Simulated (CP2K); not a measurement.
**A series of single points on FeO**

System: FeO (2 atoms in the cell).
Method: Kohn-Sham DFT of a periodic cell, PBEsol, GTH-PBE with UZH-TZVP basis, spin-polarised (CP2K 2026.2).

The 6 runs differ only in the geometry, by an even scaling of the cell at fixed fractional positions. The structure derives from an entry of the Crystallography Open Database.

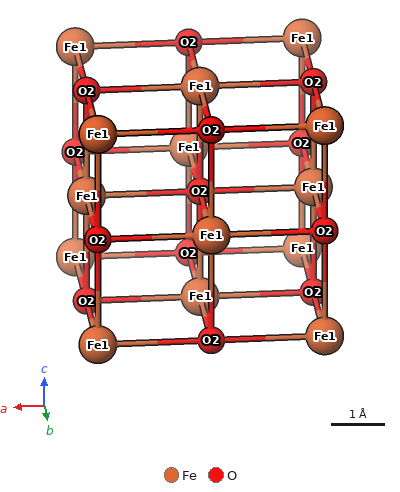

Figure 1. The structure of run 4 (ball-and-stick view of the cell 4 times as large as that of the calculation, set on its symmetry axes, seen at an oblique angle; atoms are numbered from 1 in the order of the input).

**Input of run 4**
```
&GLOBAL
  PROJECT feo_eos
  RUN_TYPE ENERGY_FORCE
  PRINT_LEVEL LOW
&END GLOBAL
&FORCE_EVAL
  METHOD QS
  STRESS_TENSOR ANALYTICAL
  &DFT
    BASIS_SET_FILE_NAME BASIS_MOLOPT_UZH
    POTENTIAL_FILE_NAME POTENTIAL_UZH
    UKS T
    MULTIPLICITY 5
    WFN_RESTART_FILE_NAME previous-RESTART.kp
    &MGRID
      CUTOFF 600
      REL_CUTOFF 60
      NGRIDS 5
    &END MGRID
    &QS
      METHOD GPW
      EPS_DEFAULT 1.0E-9
    &END QS
    &KPOINTS
      SCHEME MONKHORST-PACK 11 11 11
      GAMMA_CENTERED T
      SYMMETRY T
      SYMMETRY_BACKEND SPGLIB
    &END KPOINTS
    &SCF
      SCF_GUESS RESTART
      EPS_SCF 1.0E-6
      MAX_SCF 150
      ADDED_MOS 13 17
      CHOLESKY OFF
      EPS_EIGVAL 1.0E-7
      &DIAGONALIZATION ON
        ALGORITHM STANDARD
      &END DIAGONALIZATION
      &MIXING ON
        METHOD BROYDEN_MIXING
        ALPHA 0.2
        BETA 1.5
        NBUFFER 10
      &END MIXING
      &SMEAR ON
        METHOD FERMI_DIRAC
        ELECTRONIC_TEMPERATURE 116.05
      &END SMEAR
    &END SCF
    &XC
      &XC_FUNCTIONAL
        &GGA_X_PBE_SOL
        &END GGA_X_PBE_SOL
        &GGA_C_PBE_SOL
        &END GGA_C_PBE_SOL
      &END XC_FUNCTIONAL
    &END XC
    &PRINT
      &KPOINTS ON
      &END KPOINTS
      &MULLIKEN ON
      &END MULLIKEN
      &MO ON
        ENERGIES T
        OCCUPATION_NUMBERS T
        &EACH
          QS_SCF 0
        &END EACH
        ADD_LAST NUMERIC
      &END MO
    &END PRINT
  &END DFT
  &SUBSYS
    &CELL
      A 3.0683832285 0.0000000000 0.0000000000
      B 1.5341916143 2.6572978245 0.0000000000
      C 1.5341916143 0.8857659415 2.5053244151
      PERIODIC XYZ
    &END CELL
    &COORD
      SCALED
      Fe  0.0000000000 0.0000000000 0.0000000000
      O   0.5000000000 0.5000000000 0.5000000000
    &END COORD
    &KIND Fe
      BASIS_SET TZVP-MOLOPT-PBE-GTH-q16
      POTENTIAL GTH-PBE-q16
      MAGNETIZATION 3.0
    &END KIND
    &KIND O
      BASIS_SET TZVP-MOLOPT-PBE-GTH-q6
      POTENTIAL GTH-PBE-q6
    &END KIND
    &PRINT
      &ATOMIC_COORDINATES ON
      &END ATOMIC_COORDINATES
      &CELL ON
      &END CELL
      &SYMMETRY ON
      &END SYMMETRY
    &END PRINT
  &END SUBSYS
  &PRINT
    &FORCES ON
    &END FORCES
    &STRESS_TENSOR ON
    &END STRESS_TENSOR
  &END PRINT
&END FORCE_EVAL
```

Command:
```bash
OMP_NUM_THREADS=2 cp2k.psmp -i feo_eos.inp -o feo_eos.out
```

Run 3 differs from it as follows:
```diff
-      A 3.0683832285 0.0000000000 0.0000000000
-      B 1.5341916143 2.6572978245 0.0000000000
-      C 1.5341916143 0.8857659415 2.5053244151
+      A 3.0277376052 0.0000000000 0.0000000000
+      B 1.5138688026 2.6220976821 0.0000000000
+      C 1.5138688026 0.8740325607 2.4721374026
```

**Results, with one run withheld**

```csv
run,volume per atom (Å³),"free energy per atom, from the lowest run given (meV)",pressure (GPa)
1,9.413,3.02,4.76
2,9.613,0.00,0.16
3,9.813,?,?
4,10.214,21.45,−10.96
5,10.414,37.01,−13.89
6,10.614,56.01,−16.37
```

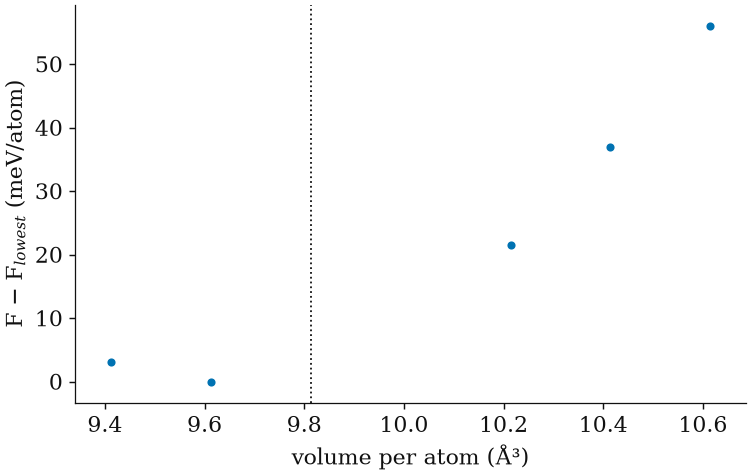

Figure 2. Free energy per atom of the runs given; the dotted line marks run 3.

Estimate the energy of run 3 from the others.

A cubic polynomial in V^(−2/3) (the Birch–Murnaghan form), fitted to the 5 runs given, misses them by at most 0.01 meV per atom. With x = V^(−2/3) − 0.21493 Å⁻², it reads F = 10.857 − 3520.4 x + 2.8328e+05 x² + 3.1662e+05 x³ (meV per atom). At run 3 it gives 2.43 meV per atom, and the run itself gives 2.44. The slope of the fit gives a pressure −dF/dV of −3.97 GPa there, and the run prints −3.98 GPa. The fit has its minimum at 9.620 Å³ per atom, where V d²F/dV² gives 209 GPa: the bulk modulus at this level, since symmetry fixes the shape and the positions.

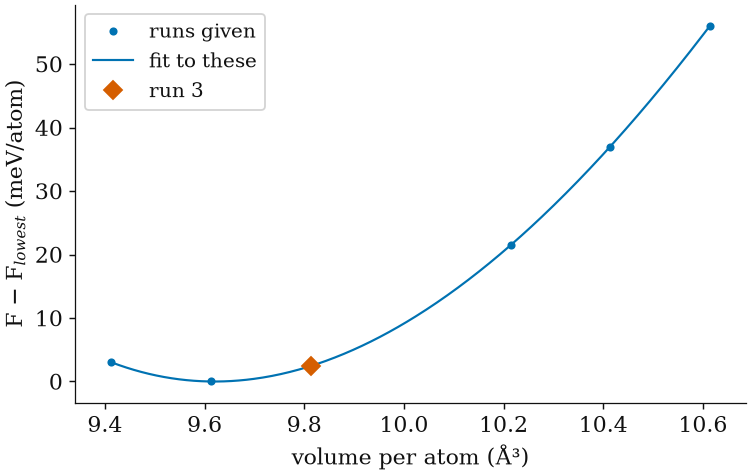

Figure 3. The fit and the withheld run.

**Some lines of the output (run 3)**
```
[...]
  Total energy (extrapolated to T->0):                       -139.41018395553496
 MO| E(Fermi):            0.431990 a.u.         11.755042 eV
 MO| Band gap:            0.156821 a.u.          4.267318 eV
 MO| Band gap:            0.183083 a.u.          4.981938 eV
 MO| Band gap:            0.239005 a.u.          6.503646 eV
 MO| Band gap:            0.039954 a.u.          1.087216 eV
 MO| Band gap:            0.279787 a.u.          7.613396 eV
 MO| Band gap:            0.069479 a.u.          1.890628 eV
 MO| Band gap:            0.291282 a.u.          7.926179 eV
 MO| Band gap:            0.097535 a.u.          2.654049 eV
 MO| Band gap:            0.292516 a.u.          7.959756 eV
 MO| Band gap:            0.111417 a.u.          3.031808 eV
 MO| Band gap:            0.299779 a.u.          8.157391 eV
 MO| Band gap:            0.102222 a.u.          2.781614 eV
```

Run times: 6 timed runs behind this (PBEsol single point; inputs of 2 atoms) took 2.5 to 3.5 min of wall time each (median 2.6 min), on 2 threads of Arm Neoverse V2. The hosts were shared with other jobs, which can slow a run.
